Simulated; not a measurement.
# AgBr (Fm-3m): phonons against volume, part 2 of 3

Wanted: mode Grüneisen parameters of AgBr and a free-energy fit over volumes.

Experimental results on record:
- volume expansion coefficient 102.3 1e-6/K near room temperature (given in “Descriptors for thermal expansion in solids”, 2017, arXiv:1701.03966)

DFT PBE, scalar-relativistic, plane waves, PAW.

So far. Step 2 (Probe on a coarse mesh): The start is under 2.3 GPa at this level and looks like an insulator or semiconductor on this mesh. Step 4 (Tight relaxation): The residual pressure is 0.0020 GPa, small enough for phonons.

The database entry behind the starting cell differs from later determinations by our own check (about 0.6 % short of the room-temperature cell), so it need not match the best structure at ambient conditions.

### Step 5. Lattice dynamics at this volume, V/V0 1

The same q-mesh and k-mesh are kept at every volume, so that much of their error can cancel in the differences.

File input.yaml:

```yaml
crystal:
  lattice:
    - [0.0, 2.9204202271, 2.9204202271]
    - [2.9204202271, 0.0, 2.9204202271]
    - [2.9204202271, 2.9204202271, 0.0]
  atoms:
    - { symbol: Ag, position: [0.0, 0.0, 0.0] }
    - { symbol: Br, position: [0.5, 0.5, 0.5] }
kpoints:
  mp_grid: { grid: [8, 8, 8] }
hamiltonian:
  xc: pbe
scf:
  occupations: { method: fixed }
output:
  eigenvalues: true
phonons:
  method: dfpt
  dielectric: true
  rigid_motions: translations
  qmesh: [4, 4, 4]
  temperatures: { t_max: 1000, t_step: 50 }
  qpath:
    path:
      - [[0.0, 0.0, 0.0], [0.5, 0.0, 0.5], [0.625, 0.25, 0.625]]
      - [[0.375, 0.375, 0.75], [0.0, 0.0, 0.0], [0.5, 0.5, 0.5], [0.5, 0.25, 0.75], [0.5, 0.0, 0.5]]
    npoints: 10
```

The run is started by

```
dft run input.yaml --threads 2 --pin off --max-ram 5120MiB --backend cpu --events-out ev --progress --plain --runs-dir out
```

Numbers of over 12 decimals in the logs are rounded to 6 here.

What it wrote:

```text
[...]
Crystal: 2 atoms, lattice volume = 49.816 Å³
Basis set: ecut = 420 eV, 941 PW (Γ), exchange–correlation on 60×60×60 points (8 copies of the dense FFT grid, shifted against one another)
Bands: 17, of which v1, the nominal top of the filled ones, is band 13 counted from 1 (12 counted from 0)
Symmetry: 48 space group operations
k-points: 59 of 512 (irreducible under 8 space group operations, time reversal used)
[...]
SCF iter   1: F=—  HF=-10374.364570 eV  |F-HF|=—  |Δ(HF+E_count)|=         —  Δρ=3.09e-4  dr2=3.81e-5  ethr=1.77e-3  ⟨swp⟩=5.0  Hψ=4155  notcnv=0  defer=109
[...]
SCF iter   7: F=-10374.366238 eV  HF=-10374.366238 eV  |F-HF|=9.09e-12  |Δ(HF+E_count)|=   4.80e-9  Δρ=1.43e-7  dr2=7.98e-12  ethr=1.00e-12  ⟨swp⟩=8.9  Hψ=7105  notcnv=0
SCF 1 converged in 7 iterations: F = -10374.366238 eV  dr2 = 7.98e-12
[...]
DFPT response loops at Γ: preconditioner auto → none (the input reference at scf.mixing.eps_inf says where Resta's filter doesn't serve); β = 0.50; Broyden in place of MSR1
── the response to a field inside a basis, on 8×8×8 k-points: an SCF that follows is theirs, and a resumed run solves both again ──
Bands: 14, of which v1, the nominal top of the filled ones, is band 13 counted from 1 (12 counted from 0)
k-points: 60 of 512 (irreducible under 12 space group operations)
[...]
Eigensolver: Dense (60 Hₖ)
SCF iter   1: F=—  HF=-10374.363331 eV  |F-HF|=—  |Δ(HF+E_count)|=         —  Δρ=3.63e-4  dr2=7.52e-6  ethr=1.00e-1
[...]
SCF iter   4: F=-10374.363349 eV  HF=-10374.363349 eV  |F-HF|=8.31e-10  |Δ(HF+E_count)|=   1.85e-7  Δρ=1.10e-5  dr2=2.64e-8  ethr=6.03e-9
SCF 1 converged in 4 iterations: F = -10374.363349 eV  dr2 = 2.64e-8
[...]
NSCF: frozen V_eff on 29 k-points
[...]
DFPT response loops at q = (0, 0, 0.25) (fractional): preconditioner auto → Resta (q_TF=auto, 2.448 Å⁻¹)  ε∞=9.3 (no band partly filled); β = 1.00, the filter's whole step (`scf.mixing.beta` (0.50) is not read by the response loops at its default; to damp them type it under 1.00, their step now; it binds the ground state too); Broyden in place of MSR1
[...]
SCF converged after 7 iterations
Free energy (F): -10374.366238 eV
[...]
Internal energy: -10374.366238 eV  (E = F + TS)
E sigma→0 (E₀):  -10374.366238 eV
Fermi energy:    7.352823 eV
[...]
--- Band table (eV; the first three rows and the last of 59) ---
  k-point 0: bands = [... 9 lower, 4.7664, 5.6029, 5.6029, 5.6029, 8.0411, 17.2899, 17.2899, 17.2899]
  k-point 1: bands = [... 9 lower, 4.8041, 5.2541, 6.0246, 6.0246, 8.8509, 15.9681, 16.8916, 16.8916]
  k-point 2: bands = [... 9 lower, 4.8973, 5.2096, 6.6578, 6.6578, 10.1766, 14.5103, 15.6041, 15.6041]
  k-point 58: bands = [... 9 lower, 5.1266, 5.2328, 5.2328, 5.9625, 11.0675, 14.4861, 15.0188, 15.0188]
--- Phonons (Γ-DFPT): 2 representative perturbations + reference, on 59 of 512 k-points (Σ response iterations 6) ---
  k mesh reduced under 8 symmetry operations, with k and −k counted as one. Each operation leaves every solved perturbation unchanged. A smaller set is not considered because the run solves the response to a homogeneous field
  ASR residual: 1.469e-4 → 0.000e0 eV/Å²; symmetrization residual: 2.070e-5 eV/Å²
  ASR residual per site (eV/Å²): 9.67e-5 1.47e-4
  Γ frequencies (cm⁻¹): 0.00 0.00 0.00 67.69 67.69 67.69
  ε∞ (high-frequency dielectric tensor):
        5.922281     0.000000    -0.000000
        0.000000     5.922281    -0.000000
       -0.000000    -0.000000     5.922281
  ε⁰ (static dielectric tensor: ions relaxed, cell fixed):
       17.132790     0.000000     0.000000
        0.000000    17.132790     0.000000
        0.000000     0.000000    17.132790
  ε⁰ − ε∞ (ionic part):
       11.210509     0.000000     0.000000
        0.000000    11.210509     0.000000
        0.000000     0.000000    11.210509
  softest optical mode at Γ: 67.69 cm⁻¹; the repairs (sum rule, projections) moved no ω² at Γ by more than (0.96 cm⁻¹)²
  Born effective charges Z* (e; rows j = field, columns β = displacement):
    site 0:
         1.54497    0.00000    0.00000
         0.00000    1.54497    0.00000
        -0.00000   -0.00000    1.54497
    site 1:
        -1.54497   -0.00000   -0.00000
        -0.00000   -1.54497   -0.00000
         0.00000    0.00000   -1.54497
  Z* charge neutrality: 1.823e-4 e pre-enforcement
  solved inside a basis spanned on kpoints, on 8×8×8 k-points, its susceptibility summed on 12×12×12: ε∞ is read to err by 1.6e-2, Z* by 1.9e-2 e (field_mesh: kpoints solves on kpoints); Z* is corrected for what the basis lacks
  optical modes at Γ without the LO–TO term, one row a degenerate level:
      ω (cm⁻¹)  modes    IR ((D/Å)²/amu)
         67.69      3             3.5991
  optical modes at Γ + LO–TO along q̂ = [1.0000, 0.0000, 0.0000]:
      ω (cm⁻¹)  modes    IR ((D/Å)²/amu)
         67.69      2             2.3994
        115.13      1             1.1997
  optical modes at Γ + LO–TO along q̂ = [0.0000, 1.0000, 0.0000]:
      ω (cm⁻¹)  modes    IR ((D/Å)²/amu)
         67.69      2             2.3994
        115.13      1             1.1997
  optical modes at Γ + LO–TO along q̂ = [0.0000, 0.0000, 1.0000]:
      ω (cm⁻¹)  modes    IR ((D/Å)²/amu)
         67.69      2             2.3994
        115.13      1             1.1997
--- Phonons (arbitrary-q DFPT): 8 irreducible q on the 4×4×4 mesh ---
  q = [0.0000, 0.0000, 0.0000] (star 1, of the zone-centre solve; hermiticity 5.35e-5, symmetrization 1.96e-12): -0.00 -0.00 -0.00 67.69 67.69 67.69
  q = [0.0000, 0.0000, 0.2500] (star 8, 2 solved perturbations on 288 of 512 k-point pairs; hermiticity 1.27e-5, symmetrization 7.19e-12): 24.19 24.19 59.96 59.96 62.13 118.12
[...]
q = [0.0000, 0.2500, 0.2500] (star 6, 4 solved perturbations in 528 linear systems a pass and spin channel, the states on 164 of 512 k-point pairs; hermiticity 1.23e-5, symmetrization 5.04e-13): 24.05 24.05 68.08 80.34 80.34 99.83
[...]
sum rule: each row above includes the acoustic sum rule's correction from the zone centre's row sums; it moved no ω² by more than (0.71 cm⁻¹)²
  mesh force constants: q→R imaginary residual 4.52e-18; ASR residual 1.469e-4 → 0.000e0 eV/Å²; symmetrization residual 7.772e-16 eV/Å²
  interpolated dispersion: 63 rows × 6 modes
  density of states and harmonic sums: on the 20×20×20 q-mesh, interpolated from the force constants of a 4×4×4 supercell (with the dipole–dipole term)
  largest difference from the sums on the solved wave vectors: F 4.40e-3 eV, S 8.41e-6 and C_V 4.01e-6 eV/K
  zero-point energy: 0.024575 eV/cell   skipped modes (ω ≤ 0): 3   left out of the sums: 6.25e-5 of the cell's modes: C_V's classical limit lies that fraction below 3 k_B per atom; for a crystal, a wire or a layer, F and S can be off by more, and a phonons.interpolated_qmesh denser along its periods is the remedy for the sampling
```

The job ended after 3.2 min (2 threads of Arm Neoverse V2, shared host; peak memory 1.1 GiB).

Numbers from this step:

- Γ frequencies: 0, 0, 0, 67.69, 67.69, 67.69 cm⁻¹ (negative: imaginary)
- lowest frequency on the path: 0 cm⁻¹
- zero-point energy: 0.02457 eV/cell
- point group: m-3m
- highest frequency: 119.3 cm⁻¹
- Debye temperature from the second moment: 134 K

LO-TO term included. Phonon branches along the path, in cm⁻¹:

```csv
point,branch 1,branch 2,branch 3,branch 4,branch 5,branch 6
Γ,0,0,0,68,68,115
X,30,30,45,92,92,115
U,38,42,59,75,102,109
jump to K,38,42,59,75,102,109
Γ,0,0,0,68,68,115
L,14,14,55,55,89,119
W,39,39,66,81,104,104
X,30,30,45,92,92,115
```

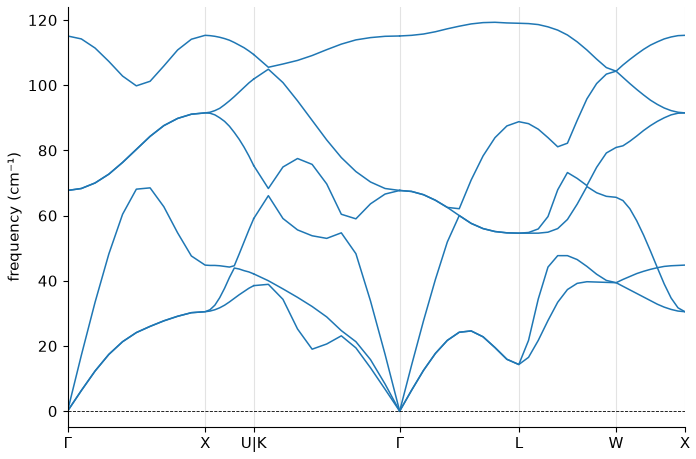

Phonon branches along the path.

The phonon density of states has structure finer than the step of the table below, so its rows give means over 10 cm⁻¹, whole bins alone (the curve runs from 0.5 to 120 cm⁻¹). Peaks (cm⁻¹: height): 38.5: 0.104, 43.5: 0.0820, 54.5: 0.142, 74.5: 0.106, 81.5: 0.0765, 111.5: 0.116.

Tetrahedra on 20 20 20, mean over bins of 1 cm⁻¹. Table of phonon density of states by wavenumber; means over each step:

```csv
wavenumber (cm⁻¹),phonon density of states (1/cm⁻¹/cell)
10,0.00240
20,0.0283
30,0.0706
40,0.0788
50,0.0574
60,0.0714
70,0.0676
80,0.0663
90,0.0379
100,0.0213
110,0.0754
```

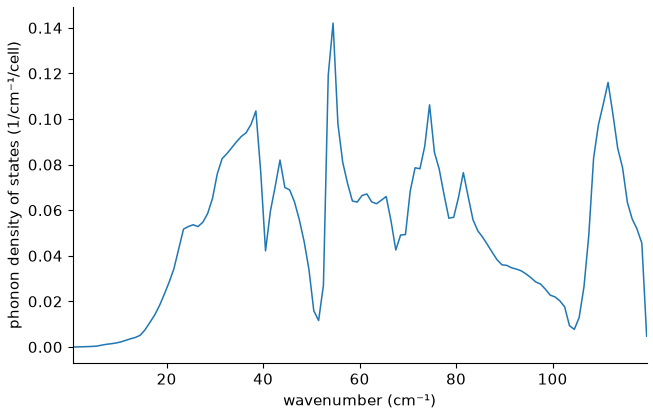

Phonon density of states against wavenumber.

Harmonic. Thermo, by row:

```csv
T (K),F_vib (meV/atom),S (J/mol-atom/K),C_V (J/mol-atom/K)
0,12.29,0,0
50,9.09,15.49,18.32
100,-3,30.01,22.89
150,-21.17,39.54,23.98
200,-43.55,46.5,24.39
250,-69.11,51.97,24.59
300,-97.24,56.46,24.7
350,-127.5,60.28,24.76
400,-159.6,63.59,24.8
450,-193.3,66.51,24.83
500,-228.5,69.13,24.85
550,-264.9,71.5,24.87
600,-302.6,73.66,24.88
650,-341.3,75.65,24.89
700,-380.9,77.5,24.9
750,-421.6,79.21,24.9
800,-463,80.82,24.91
850,-505.3,82.33,24.91
900,-548.4,83.76,24.91
950,-592.1,85.1,24.92
1000,-636.5,86.38,24.92
```

The modes has structure finer than the step of the table below, so its rows give means over 10 cm⁻¹, whole bins alone (the curve runs from -10 to 133 cm⁻¹). Peaks (cm⁻¹: height): Ag 36.7: 0.0576, 54.7: 0.0724, 74.4: 0.0521, 112.2: 0.0115; Br 25.9: 0.0352, 78.0: 0.0318, 111.3: 0.0823.

Phonopy on the run's constants, 17x17x17 mesh, Gaussian sigma 2.0 cm⁻¹. Modes against wavenumber; means over each step; values in 1/cm⁻¹/cell:

```csv
wavenumber (cm⁻¹),Ag,Br
0,7.1e-5,5.4e-5
10,0.00148,0.00185
20,0.00972,0.0181
30,0.0387,0.0317
40,0.0521,0.0254
50,0.0476,0.0110
60,0.0471,0.0229
70,0.0420,0.0253
80,0.0362,0.0303
90,0.0104,0.0281
100,0.00355,0.0201
110,0.00832,0.0626
120,0.00281,0.0222
```

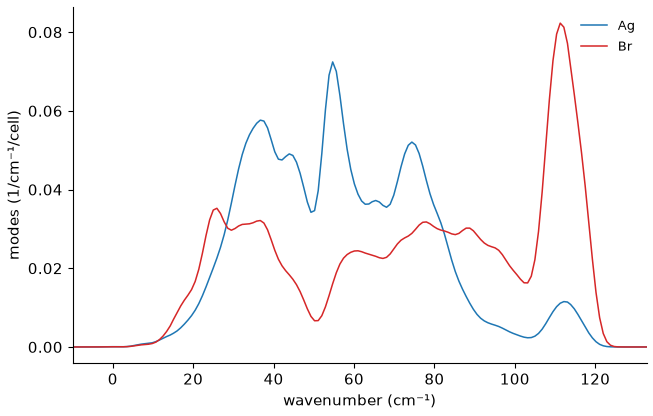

Modes, plotted against wavenumber.

Born charge (rows field, columns displacement) (e), principal values of the symmetric part by kind of site:

```csv
atom,atoms with these values,low,middle,high,mean
Ag1,1,1.54,1.54,1.54,1.54
Br2,1,-1.54,-1.54,-1.54,-1.54
```

In full for Br2:

```
-1.54  0.00  0.00
 0.00 -1.54  0.00
 0.00  0.00 -1.54
```

ε∞:

```
5.92 0.00 0.00
0.00 5.92 0.00
0.00 0.00 5.92
```

No LO-TO term. Modes at Γ, with each element's share of the kinetic energy:

```csv
mode,frequency (cm⁻¹),symmetry,Ag %,Br %
1,0.0,T1u,57,43
2,0.0,T1u,57,43
3,0.0,T1u,57,43
4,67.7,T1u,43,57
5,67.7,T1u,43,57
6,67.7,T1u,43,57
```

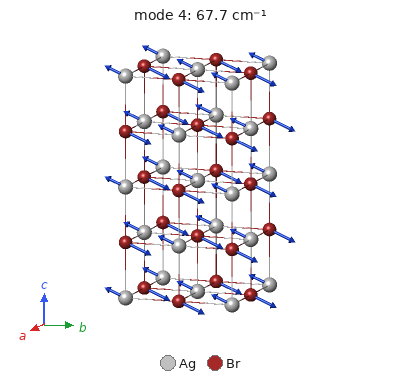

Displacement patterns of mode 4 at Γ; arrows are exaggerated. 1×1×2 conventional cells are drawn. Some periodic images of atoms are drawn too.

No mode is imaginary beyond numerical noise at the solved wavevectors.

### Step 6. Single point at a scaled cell, V/V0 1.015

Symmetry fixes every atom, so a single point at the scaled cell gives the energy and pressure of this member.

The cell differs from the one that the last finished run ended in (a 4.130 → 4.151 Å, b 4.130 → 4.151 Å, c 4.130 → 4.151 Å).

input.yaml, the sections that differ from step 5:

```yaml
crystal:
  lattice:
    - [0.0, 2.9349499202, 2.9349499202]
    - [2.9349499202, 0.0, 2.9349499202]
    - [2.9349499202, 2.9349499202, 0.0]
  atoms:
    - { symbol: Ag, position: [0.0, 0.0, 0.0] }
    - { symbol: Br, position: [0.5, 0.5, 0.5] }
output:
  forces: true
  stress: true
  eigenvalues: true
# kpoints, hamiltonian, scf: as in step 5
# phonons: removed
```

What it wrote:

```text
[...]
Crystal: 2 atoms, lattice volume = 50.563 Å³
Basis set: ecut = 420 eV, 965 PW (Γ), exchange–correlation on 60×60×60 points (8 copies of the dense FFT grid, shifted against one another)
Bands: 17, of which v1, the nominal top of the filled ones, is band 13 counted from 1 (12 counted from 0)
Symmetry: 48 space group operations
[...]
k-points: 29 of 512
[...]
SCF iter   1: F=—  HF=-10374.363362 eV  |F-HF|=—  |Δ(HF+E_count)|=         —  Δρ=3.01e-4  dr2=4.22e-5  ethr=1.77e-3  ⟨swp⟩=5.0  Hψ=2037  notcnv=0  defer=52
[...]
SCF iter   6: F=-10374.364948 eV  HF=-10374.364948 eV  |F-HF|=3.27e-10  |Δ(HF+E_count)|=   5.54e-8  Δρ=1.04e-6  dr2=3.33e-10  ethr=2.43e-11  ⟨swp⟩=6.1  Hψ=2371  notcnv=0
SCF 1 converged in 6 iterations: F = -10374.364948 eV  dr2 = 3.33e-10
[...]
SCF converged after 6 iterations
Free energy (F): -10374.364948 eV
[...]
Internal energy: -10374.364948 eV  (E = F + TS)
E sigma→0 (E₀):  -10374.364948 eV
Fermi energy:    7.117267 eV
[...]
--- Stress (GPa, compression-positive) ---
       -0.552429       0.000000       0.000000
        0.000000      -0.552429      -0.000000
       -0.000000       0.000000      -0.552429
  P = ⅓ Tr σ = -0.5524 GPa (-5.524 kbar)
--- Band table (eV; the first three rows and the last of 29) ---
  k-point 0: bands = [... 9 lower, 4.5866, 5.4188, 5.4188, 5.4188, 7.8121, 17.0577, 17.0577, 17.0577]
  k-point 1: bands = [... 9 lower, 4.6228, 5.0685, 5.8268, 5.8268, 8.6109, 15.7407, 16.6500, 16.6500]
  k-point 2: bands = [... 9 lower, 4.7125, 5.0192, 6.4425, 6.4425, 9.9263, 14.2736, 15.3715, 15.3715]
  k-point 28: bands = [... 9 lower, 4.9331, 5.0426, 5.0426, 5.7645, 10.8118, 14.2466, 14.7788, 14.7788]
```

Run time: 0.72 s. Hardware: 2 threads; peak memory 0.3 GiB.

Numbers from this step:

```yaml
pressure: -0.5524 GPa
gap_on_the_k_mesh: 0.6948 eV
volume_per_atom: 25.28 Å³
```

At this level the gap is 0.69 eV on the k-mesh of the self-consistent run, which can miss the band edges.

### Step 7. Phonons, V/V0 1.015

Phonons at this volume give one point of F(V, T); meshes stay fixed along the series.

input.yaml, the sections that differ from step 6:

```yaml
output:
  eigenvalues: true
phonons:
  method: dfpt
  dielectric: true
  rigid_motions: translations
  qmesh: [4, 4, 4]
  temperatures: { t_max: 1000, t_step: 50 }
  qpath:
    path:
      - [[0.0, 0.0, 0.0], [0.5, 0.0, 0.5], [0.625, 0.25, 0.625]]
      - [[0.375, 0.375, 0.75], [0.0, 0.0, 0.0], [0.5, 0.5, 0.5], [0.5, 0.25, 0.75], [0.5, 0.0, 0.5]]
    npoints: 10
# crystal, kpoints, hamiltonian, scf: as in step 6
```

What it wrote:

```text
[...]
Crystal: 2 atoms, lattice volume = 50.563 Å³
Basis set: ecut = 420 eV, 965 PW (Γ), exchange–correlation on 60×60×60 points (8 copies of the dense FFT grid, shifted against one another)
Bands: 17, of which v1, the nominal top of the filled ones, is band 13 counted from 1 (12 counted from 0)
Symmetry: 48 space group operations
k-points: 59 of 512 (irreducible under 8 space group operations, time reversal used)
[...]
interpolated dispersion: 63 rows × 6 modes
[...]
zero-point energy: 0.023382 eV/cell   skipped modes (ω ≤ 0): 16, of them read as no rigid motion or as one in doubt: 13 (3.000e-2 modes/cell left out, lowest -12.24 cm⁻¹)   left out of the sums: 5.06e-3 of the cell's modes: C_V's classical limit lies that fraction below 3 k_B per atom; for a crystal, a wire or a layer, F and S can be off by more, and a phonons.interpolated_qmesh denser along its periods is the remedy for the sampling
[key lines of the parts left out:]
SCF converged after 7 iterations
Free energy (F): -10374.364948 eV
Fermi energy:    7.117278 eV
```

Run time: 3.2 min. Hardware: 2 threads; peak memory 1.2 GiB; 6.3 min of CPU time.

LO-TO term included. The phonon branches at the labelled points (cm⁻¹):

```csv
point,branch 1,branch 2,branch 3,branch 4,branch 5,branch 6
Γ,0,0,0,62,62,112
X,31,31,44,86,86,110
U,38,42,58,70,98,104
jump to K,38,42,58,70,98,104
Γ,0,0,0,62,62,112
L,-12,-12,52,52,87,116
W,39,39,63,77,99,99
X,31,31,44,86,86,110
```

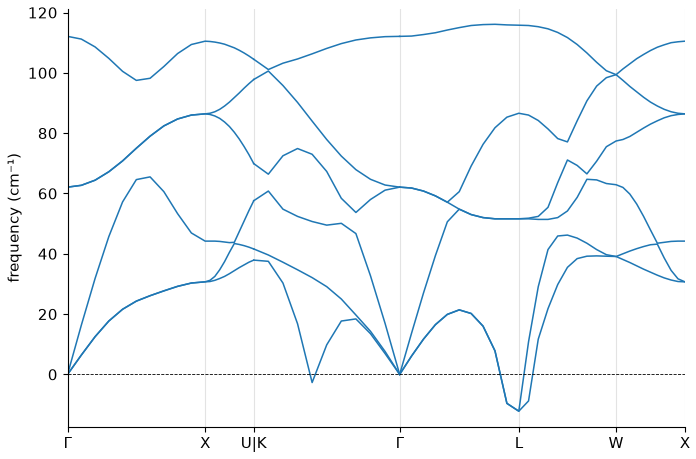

Phonon branches along the path.

The lowest solved frequency is -12.2 cm⁻¹, so the cell is unstable here and gives no valid free energy. The highest zone-centre mode (no LO–TO term) moved by -8.2 % for a volume change of +1.5 %.

### Step 8. A cell at another volume, V/V0 0.985

Symmetry fixes every atom, so a single point at the scaled cell gives the energy and pressure of this member.

The cell differs from the one that the last finished run ended in (a 4.151 → 4.109 Å, b 4.151 → 4.109 Å, c 4.151 → 4.109 Å).

input.yaml, the sections that differ from step 7:

```yaml
crystal:
  lattice:
    - [0.0, 2.9057445009, 2.9057445009]
    - [2.9057445009, 0.0, 2.9057445009]
    - [2.9057445009, 2.9057445009, 0.0]
  atoms:
    - { symbol: Ag, position: [0.0, 0.0, 0.0] }
    - { symbol: Br, position: [0.5, 0.5, 0.5] }
output:
  forces: true
  stress: true
  eigenvalues: true
# kpoints, hamiltonian, scf: as in step 7
# phonons: removed
```

What it wrote:

```text
[...]
Crystal: 2 atoms, lattice volume = 49.068 Å³
Basis set: ecut = 420 eV, 941 PW (Γ), exchange–correlation on 60×60×60 points (8 copies of the dense FFT grid, shifted against one another)
Bands: 17, of which v1, the nominal top of the filled ones, is band 13 counted from 1 (12 counted from 0)
Symmetry: 48 space group operations
[...]
k-points: 29 of 512
[...]
P = ⅓ Tr σ = 0.6118 GPa (6.118 kbar)
--- Band table (eV; the first three rows and the last of 29) ---
  k-point 0: bands = [... 9 lower, 4.9509, 5.7931, 5.7931, 5.7931, 8.2784, 17.5292, 17.5292, 17.5292]
  k-point 1: bands = [... 9 lower, 4.9900, 5.4456, 6.2286, 6.2286, 9.0993, 16.2019, 17.1400, 17.1400]
  k-point 2: bands = [... 9 lower, 5.0869, 5.4055, 6.8799, 6.8799, 10.4349, 14.7541, 15.8436, 15.8436]
  k-point 28: bands = [... 9 lower, 5.3253, 5.4285, 5.4285, 6.1662, 11.3312, 14.7331, 15.2657, 15.2657]
[key lines of the parts left out:]
SCF converged after 6 iterations
Free energy (F): -10374.364833 eV
Fermi energy:    7.595943 eV
```

The job ended after 0.71 s (2 threads; peak memory 0.3 GiB).

The run ends at a pressure of 0.61 GPa.

(Part 2 of 3 ends here.)

[Logs are printed without paths, hosts, clocks, repeated set-up lines and the standing remarks that a program may print on its own settings, such as how far it seeks lower states.]

[Hosts, paths, dates, database ids (printed as entryN), source tags and the programs' standing remarks are cut or masked in the printed files.]

[A step with changed settings may run another functional than the one named; its input shows which.]

[Of the runs on displaced cells, only some may be shown.]
